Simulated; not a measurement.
# V_K (site 2) in K2MoO4 (C2/m), charge +1, part 2 of 2

Aim: the structure, spin and electronic states of V_K (site 2) in K2MoO4 (C2/m) with charge +1. The model is a cell of 56 host atoms with 1 K taken out.

Plane-wave PAW DFT, PBEsol; relaxation and single points of a defect supercell at fixed charge in a uniform background.

So far: Set-up; Relaxation, PBEsol.

## 2. Relaxation, PBEsol (continued)

Level of this step: plane-wave PAW DFT, PBEsol; relaxation of all atoms of a defect supercell at fixed charge in a uniform background.

The steps of the relaxation:

```
step  energy less that of the first step (eV)  largest force component (eV/Å)
   1                                   0.0000                          3.9604
   2                                  -1.4377                          1.1199
   3                                  -1.6501                          0.7332
   4                                  -1.7198                          0.2070
   5                                  -1.6814                          0.3141
   6                                  -1.7304                          0.1503
   7                                  -1.7338                          0.1590
   8                                  -1.7327                          0.1426
   9                                  -1.7360                          0.0241
  10                                  -1.7363                          0.0241
  11                                  -1.7365                          0.0465
  12                                  -1.7369                          0.0229
  13                                  -1.7370                          0.0102
```

Relaxation steps 5, 8 were tried and not accepted.

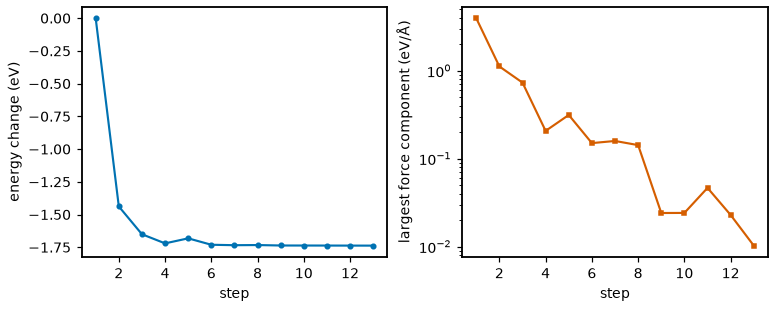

Energy and largest force along the relaxation.

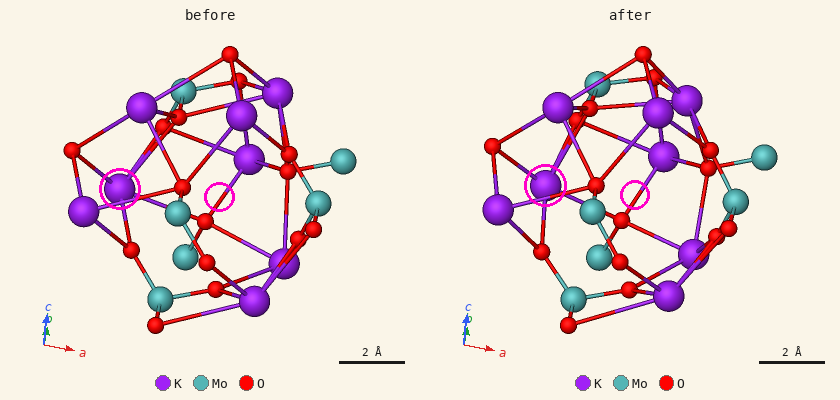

Before and after: the atoms that start within 5 Å of the centre. K14, which moves most, is ringed if it is among them. A ring with no atom in it marks the empty centre.

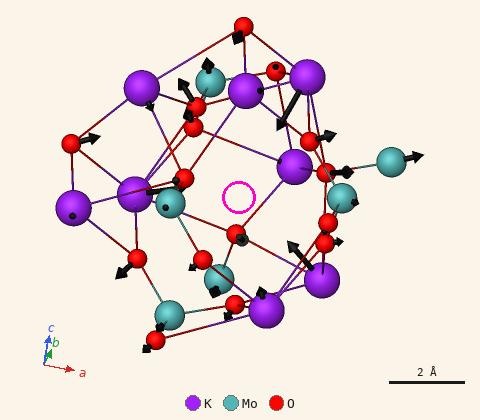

Displacements in the relaxation from the typed sites near the centre, exaggerated, the mean shift taken out; the longest in the cell stands for 0.38 Å. A ring marks the centre wherever it is empty.

The atoms that moved most (Å, from the sites as typed, ahead of the random displacement, the mean shift of all atoms taken out):

```
atom      dx      dy      dz  length
 K14  -0.160   0.347   0.034   0.383
 K13  -0.183  -0.325   0.043   0.376
 O54   0.003   0.342   0.062   0.348
  K4   0.159   0.000  -0.277   0.320
 O28   0.086   0.064   0.236   0.259
 O51   0.225  -0.033  -0.072   0.239
 O53   0.018  -0.221   0.047   0.227
 O47   0.169   0.100   0.052   0.203
```

The largest force component ends at 0.0102 eV/Å, within the tolerance of 0.02 eV/Å. The energy fell by 1.74 eV, counted from the randomly displaced start.

Neighbours of the ideal centre at the end:

```
atom  distance (Å)
 O52         2.736
 O24         2.935
 O32         2.943
 O36         2.954
 O28         3.005
 O51         3.082
  K4         3.102
 K14         3.316
 K13         3.318
 O45         3.371
 O46         3.376
```

## 3. Single point on the relaxed structure

The relaxed structure is kept and the sampling changed to a 2×2×2 shifted mesh. This run also reports how far each state near the gap is spread, and the spin density at the nuclei.

The sampling is now a 2×2×2 shifted mesh.

File qp1_M2.point/input.yaml:

```yaml
crystal:
  checkpoint: "../qp1_M2.relax.run"
  host: checkpoint
total_charge: 1
basis:
  ecutwfc: 420
  xc_grid: 2
hamiltonian:
  xc: pbesol
kpoints:
  mp_grid: { grid: [2, 2, 2], shift: [0.5, 0.5, 0.5] }
magnetization:
  spin_polarized: true
  initial_magnetization: 2
  spin_locking: { lock_magnetization: hard }
scf:
  occupations: { method: fermi_dirac, width: 0.01 }
  max_iter: 60
output:
  forces: true
  eigenvalues: true
  charged_corrections:
    epsilon: [2.71, 2.75, 2.72]
    static_epsilon: [[6.43, 0.0, -0.24], [0.0, 13.84, 0.0], [-0.24, 0.0, 5.46]]
    defect_position: [0.137616, 0.627231, 0.362384]
  eigenstates: { localisation: true }
  populations: true
  efg: {}
  band_densities: [{ bands: [v1, v1] }, { bands: [c1, c1] }]
  write_density: true
  write_potential: true
  volumetric_format: npy
  elf: true
checkpoint:
  read: "../qp1_M2.relax.run"
  write: "../qp1_M2.point.run"
  compress: false
  write_wavefunctions: false
  write_every: 100000
```

Started as:

```sh
$ dft run input.yaml --threads 4 --pin off --max-ram 7536MiB --backend cpu --events-out ev --progress --plain --runs-dir out
```

Numbers of over 12 decimals in the logs are rounded to 6 here.

The program printed:

```text
[...]
crystal.checkpoint: the structure is that of <dir>, a `relax` run, at its step 13: its result, under pbesol at a charge of 1 e; 55 atoms read, 0 with a starting moment; crystal.structure_sha256 for this input is
Mo: output.efg is read without spin–orbit coupling, which moves field gradients at and beside such atoms by some per cent and up to a factor of two; PAW files take it under magnetization.noncollinear and magnetization.spin_orbit
[...]
Crystal: 55 atoms, lattice volume = 1005.578 Å³
Basis set: ecut = 420 eV, 19613 PW (Γ), exchange–correlation on 144×160×192 points (8 copies of the dense FFT grid, shifted against one another)
Bands: 275, of which v1, the nominal top of the filled ones, is band 219 counted from 1 (218 counted from 0)
Symmetry: 1 space group operations
[...]
k-points: 4 of 8 (time reversal used)
[...]
Stability of the state it starts from, as read at its close in the collinear treatment: not read negative (Ritz values of 1 − χ₀K, real part plus size of imaginary part, from 0.89 to 1.0, by its mixing steps under no symmetry); [...]
Starting moments: Σ|m| = 2 μB on 55 of 55 sites; this step starts from the density that it was given
[...]
iter 1 solved again at ethr=1.51e-5 eV; its pass at ethr=3.10e-3 eV (dr2=6.62e-2 eV) is discarded
SCF iter   1: F=—  HF=-79903.186561 eV  |F-HF|=—  |Δ(HF+E_count)|=         —  Δρ=2.20e-3 (↑4.22e-5 ↓2.20e-3)  dr2=6.44e-2  dr2_m=1.12e-2  M=2.000 μB ∫|m|=2.477 μB  β_m=0.30  ethr=1.51e-5  ⟨swp⟩=4.0  Hψ=12754  notcnv=0
[...]
spin=Collinear: Kerker preconditioning applied to the charge; magnetization (m = ρ↑ − ρ↓) channel mixes plain (no charge-response kernel on spin).
SCF iter   2: F=—  HF=-79903.184286 eV  |F-HF|=—  |Δ(HF+E_count)|=   2.27e-3  Δρ=8.26e-4 (↑4.68e-4 ↓8.26e-4)  dr2=9.94e-3  dr2_m=1.34e-3  M=2.000 μB ∫|m|=2.476 μB  β_m=0.28  ethr=1.47e-5  ⟨swp⟩=2.0  Hψ=2916  notcnv=0
[...]
SCF iter  24: F=-79903.183506 eV  HF=-79903.183506 eV  |F-HF|=3.48e-9  |Δ(HF+E_count)|=  2.47e-10  Δρ=4.35e-7 (↑1.66e-7 ↓4.35e-7)  dr2=5.44e-9  dr2_m=3.12e-10  M=2.000 μB ∫|m|=2.478 μB  ethr=2.70e-12  ⟨swp⟩=6.5  Hψ=9969  notcnv=0
SCF 1 converged in 24 iterations: F = -79903.183506 eV  dr2 = 5.44e-9
[...]
WARN: The input density's exchange-correlation potential varies sharply where the density is thin. Do not read a vacuum level from v_tot or v_xc, or from such a field of the output density. [...]
SCF converged after 24 iterations
[...]
Magnetization: 2.0000 μB (220.0000 up, 218.0000 down)
Absolute magnetization: 2.4777 μB (∫|ρ↑−ρ↓|, with the PAW one-centre terms)
[...]
Per-site moments (μB) at R_I (Å): [(-0.000227346, 1.089444), (-0.000269388, 1.085842), (-0.00029351, 1.104654), [... 52 left out ...]
Free energy (F): -79903.183506 eV
[...]
Internal energy: -79903.173398 eV  (E = F + TS)
E sigma→0 (E₀):  -79903.178452 eV
Entropy (-TS):   -0.010108 eV (-0.184 meV/atom)
Fermi energy:    3.031857 (↑ 5.259675, ↓ 3.031852) eV
[...]
--- Forces (eV/Å), atoms counted from 1 ---
  atom   1  K      0.00001479     0.00314972    -0.00375873
  atom   2  K     -0.00381405     0.00024173     0.00187175
  [... 1 atom left out ...]
  atom   4  K      0.00084289    -0.00005346     0.01312332
  [... 8 atoms left out ...]
  atom  13  K      0.00466775    -0.00420294    -0.00052931
  atom  14  K      0.00228748    -0.00678363    -0.00308333
  [... 9 atoms left out ...]
  atom  24  O      0.00208562    -0.07770673     0.04760886
  [... 3 atoms left out ...]
  atom  28  O     -0.01234769     0.03795049     0.00732776
  [... 3 atoms left out ...]
  atom  32  O      0.00217280     0.04733924    -0.03154899
  [... 3 atoms left out ...]
  atom  36  O      0.01679807    -0.03577294    -0.02280021
  [... 8 atoms left out ...]
  atom  45  O      0.02374951    -0.00824968    -0.01665812
  [... 5 atoms left out ...]
  atom  51  O     -0.01282707     0.00628817    -0.01196391
  atom  52  O      0.00235760     0.00673844     0.00677914
  [... 3 atoms left out ...]
  max |Σ_I F_I| component: 1.12e-5 eV/Å
--- PAW observables at the nuclei: V_zz in 10²¹ V/m², potentials from the cell's mean, atoms counted from 1 ---
  [... 6 lines on atoms farther from the defect left out ...]
  atom   4  K  V_zz =    -1.201594   η = 0.3221   by run symmetry: allowed
            electrostatic potential = -2065.300325 V   contact ρ = 34665.075278 e/Å³   contact ρ_s (e/Å³): all electrons -0.013608, valence -0.013284
  [... 16 lines on atoms farther from the defect left out ...]
  atom  13  K  V_zz =    +1.993531   η = 0.5298   by run symmetry: allowed
[...]
atom  14  K  V_zz =    +1.795738   η = 0.5361   by run symmetry: allowed
[...]
atom  24  O  V_zz =    +0.491516   η = 0.9228   by run symmetry: allowed
[...]
atom  28  O  V_zz =    -0.531625   η = 0.3733   by run symmetry: allowed
[...]
atom  32  O  V_zz =    -0.584245   η = 0.3838   by run symmetry: allowed
[...]
atom  36  O  V_zz =    -1.203049   η = 0.9901   by run symmetry: allowed
[...]
atom  45  O  V_zz =    +1.500750   η = 0.8327   by run symmetry: allowed
[...]
atom  51  O  V_zz =    +2.235346   η = 0.6383   by run symmetry: allowed
[...]
atom  52  O  V_zz =    +2.785172   η = 0.5828   by run symmetry: allowed
[...]
--- Charged-cell corrections in eV (Makov–Payne, q = +1.000 e, ε = [2.710, 2.750, 2.720] of the electrons, [[6.430, 0.000, -0.240], [0.000, 13.840, 0.000], [-0.240, 0.000, 5.460]] with the ions) ---
[...]
F Makov-Payne    = n/a  (the rows are of the electrons' constant alone; dft place-levels tells what screens the charge)
[...]
--- Band table (eV; the first three rows and the last of 8) ---
[...]
[... further k-points left out ...]
--- Löwdin populations: 55 sites ---
  site symbol       q [e]    m [muB]
     0      K      8.1886    -0.0011
     1      K      8.1892    -0.0012
  [... 1 atom left out ...]
     3      K      8.1832    -0.0010
  [... 8 atoms left out ...]
    12      K      8.1757    -0.0010
    13      K      8.1770    -0.0010
  [... 9 atoms left out ...]
    23      O      6.6535     0.0457
  [... 3 atoms left out ...]
    27      O      6.6551     0.0527
  [... 3 atoms left out ...]
    31      O      6.6541     0.0534
  [... 3 atoms left out ...]
    35      O      6.6458     0.0910
  [... 8 atoms left out ...]
    44      O      6.6696     0.0824
  [... 5 atoms left out ...]
    50      O      6.6229     0.0933
    51      O      6.5980     0.1052
  [... 3 atoms left out ...]
  spilling = 0.005709 (of n_electrons = 438.000000)
--- Band densities, each state counted as filled ---
  window                                       electrons  max residual (eV)  cut levels
  bands: [v1, v1]                    1.000000 + 1.000000             4.0e-8           0
  bands: [c1, c1]                    1.000000 + 1.000000             4.0e-5           0
```

Elapsed: 5.6 min, on 4 threads of Arm Neoverse V1, shared host; peak memory 5.5 GiB.

Reading the cycles: dr2 is the Hartree energy of the density residual (eV), the measure of convergence; HF is the Harris–Foulkes estimate of the energy, which meets the free energy F at convergence.

Under PBEsol at a 2×2×2 shifted mesh the largest force component on this structure is 0.18 eV/Å, so it isn't at rest in these settings.

States next to the filling edge at the first k-point, on the run's own zero (eigenstates.tsv). The participation number counts the atoms that a state is spread over, of 55; bands count from 0.

```
spin  band  energy (eV)  occupation  participation  largest share on  share
down   212        2.894        1.00           28.0               O36   0.06
down   213        2.913        1.00           29.0               O36   0.05
down   214        2.934        1.00           24.6               O30   0.07
down   215        2.962        1.00           27.3               O54   0.07
down   216        2.972        1.00           25.6               O36   0.08
down   217        3.015        0.84           28.6               O45   0.07
down   218        3.057        0.07           20.8               O48   0.10
down   219        3.079        0.01           20.6               O30   0.11
down   220        7.577        0.00           18.6              Mo23   0.14
down   221        7.708        0.00           16.2              Mo23   0.16
down   222        7.717        0.00           13.9              Mo19   0.20
  up   214        2.792        1.00           26.0               O45   0.08
  up   215        2.819        1.00           26.2               O24   0.07
  up   216        2.840        1.00           21.9               O45   0.09
  up   217        2.867        1.00           22.9               O53   0.07
  up   218        2.877        1.00           26.3               O31   0.06
  up   219        2.898        1.00           18.4               O54   0.11
  up   220        7.570        0.00           18.3              Mo23   0.13
  up   221        7.668        0.00           15.0              Mo19   0.16
  up   222        7.693        0.00           16.3              Mo19   0.17
  up   223        7.705        0.00           18.2              Mo16   0.15
  up   224        7.715        0.00           15.0              Mo23   0.16
```

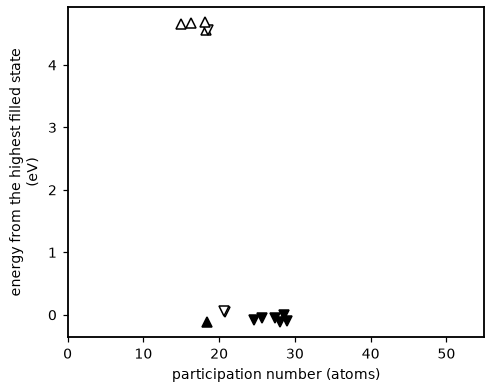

States next to the filling edge at the first k-point: energy against spread. Filled marks are occupied, open marks empty; triangles up and down are the spins.

Valence electrons by atom (Löwdin), nearest atoms first, with the excess over far atoms of the same element, which can also hold differences between inequivalent host sites (the log counts sites from 0):

```
atom  distance from the centre (Å)  electrons  excess
 O52                          2.74      6.598  -0.068
 O24                          2.93      6.653  -0.013
 O32                          2.94      6.654  -0.012
 O36                          2.95      6.646  -0.020
 O28                          3.01      6.655  -0.011
 O51                          3.08      6.623  -0.043
  K4                          3.10      8.183  -0.004
 K14                          3.32      8.177  -0.010
```

The largest moments in the atoms' spheres: O30 0.12, O48 0.10, O39 0.09, O26 0.08, O52 0.08, O51 0.07 μB.

Contact couplings A = (2/3) μ0 ge μB gN μN ρs / (2S h), for each element's most abundant magnetic isotope:

```
atom  isotope  distance from the centre (Å)  contact spin density (e/Å³)  A (MHz)
Mo20     95Mo                          4.24                       -0.185      4.0
Mo16     95Mo                          6.80                       -0.160      3.5
Mo19     95Mo                          4.24                       -0.152      3.3
Mo18     95Mo                          3.74                       -0.145      3.1
Mo17     95Mo                          3.72                       -0.141      3.1
Mo21     95Mo                          4.54                       -0.133      2.9
Mo22     95Mo                          4.57                       -0.119      2.6
Mo23     95Mo                          6.18                       -0.113      2.4
 O30      17O                          5.35                       0.0367     -1.6
 O26      17O                          4.53                       0.0283     -1.3
```

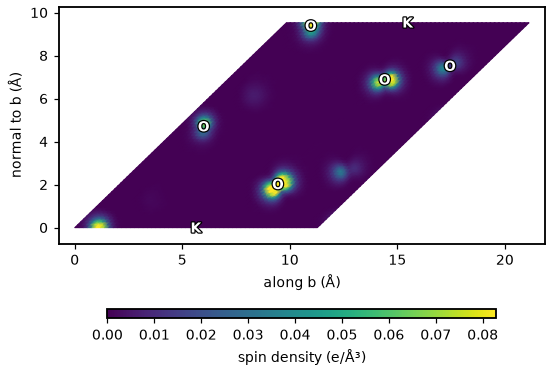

Spin density in the bc plane at fractional x = 0.138, through the centre, with atoms of K and O within 0.45 Å of it.

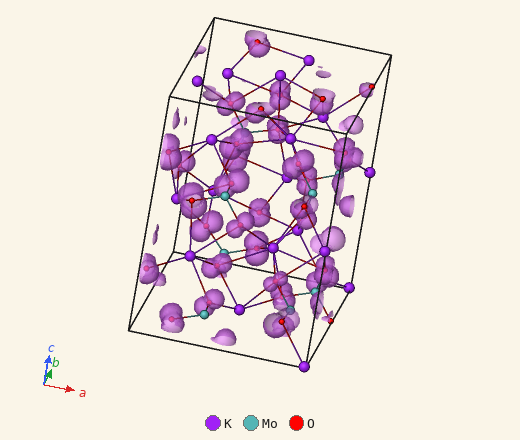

Surface of spin density = 0.011 e/Å³, which holds about 70 % of the integral of its size.

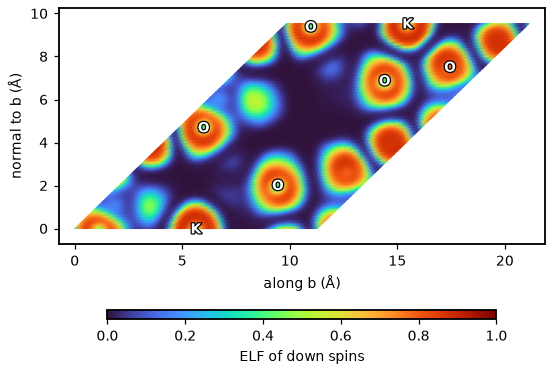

ELF of down spins in the bc plane at fractional x = 0.138, through the centre, with atoms of K and O within 0.45 Å of it. It is the smooth field of the valence electrons, not physical close to the nuclei.

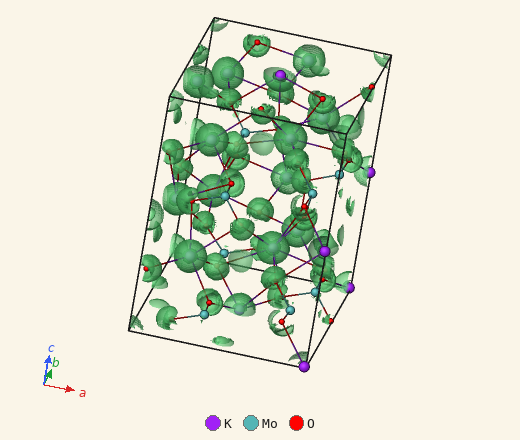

Surface of ELF of down spins = 0.81.

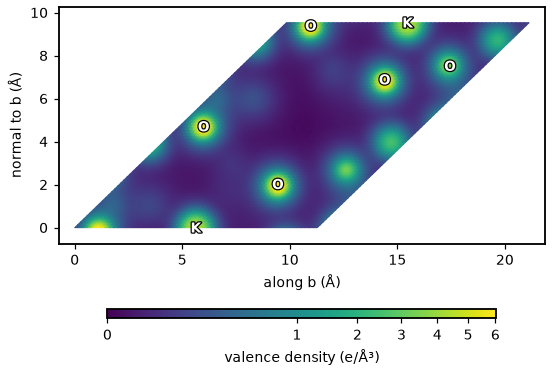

Valence density in the bc plane at fractional x = 0.138, through the centre, with atoms of K and O within 0.45 Å of it. It is the smooth field of the valence electrons, not physical close to the nuclei. The colour scale is stretched toward low values.

From the caveats of place-levels on the PBEsol run of this state at a 2×2×2 shifted mesh, each cut to its opening words:

- charge +1 (2 μB): it parts from the run at its places by a charge that spreads by about 3.3 Å along one vector (1.3 Å or more is wide), by its potential at epsilon [2.71, 2.75, [...]
- charge +1 (2 μB): a band-filling correction moves a carrier to the host's band edge, which changes its energy by -0.216 eV
- charge +1 (2 μB): the host's ions (past the first shell or, of a walk that freed a part, those that it held) aren't shown at rest: they stand up to 0.383 Å off their sites, 5.05 [...]

## 4. Summary of results

```json
{
  "charge": "+1",
  "total moment": "2.00 μB, locked in the input",
  "energy gained in the first finished relaxation of this state as set up": "1.74 eV, from the randomly displaced start",
  "largest displacement from the ideal sites": "0.38 Å",
  "atoms nearest to the centre": "O 2.74, O 2.93, O 2.94, O 2.95, O 3.01, O 3.08, K 3.10 Å",
  "states at the filling edge": "filled in part",
  "largest moment in an atom's sphere": "0.12 μB on O30"
}
```

In words: At charge +1 the cell relaxes by 1.74 eV from its start (a figure that depends in part on that start) in its first finished relaxation; after the last one (PBEsol) atoms stand up to 0.38 Å from the ideal sites. place-levels (PBEsol) holds charge +1 at 2 μB (lowest) and 0 μB (0.04 eV over the lowest), and puts (+1/0) at 0.00 eV (with band filling) above the valence top, with a gap of 4.33 eV. The energy fell by 1.737 eV from the randomly displaced start; against the sites as typed, K14 ends farthest off, by 0.38 Å, once the mean shift is taken out. Against a neutral run at the same places, place-levels reads the difference in charge as wide (3.25 Å where it is widest against the cell, wide from 1.32 Å); the carrier so read can be that of either run. Under PBEsol at a 2×2×2 shifted mesh, some levels at the filling edge are filled in part, under a smearing of 0.01 eV. Under PBEsol at a 2×2×2 shifted mesh, the place-levels run that reads this state adds a band-filling term of -0.22 eV, which it does where it finds carriers beyond a band edge of the host. Under PBEsol the spin or a carrier reads as spread out; as far as it is, those hyperfine couplings shrink as the cell grows and aren't those of a centre alone. Keep in mind: PBEsol makes the gap too small and tends to spread out bound carriers; force components of up to 0.18 eV/Å remain in a run at the final settings.

[Logs are printed without paths, hosts, clocks, repeated set-up lines and the standing remarks that a program may print on its own settings, such as how far it seeks lower states.]

[Hosts, paths, dates, database ids (printed as entryN), source tags and the programs' standing remarks are cut or masked in the printed files.]

[A defect's name tells the site on which it was built; relaxed atoms can leave that site.]

[For some hosts the program warned that the k-mesh of the response run may be too coarse for force constants and the static dielectric constant; such warnings are not shown here.]
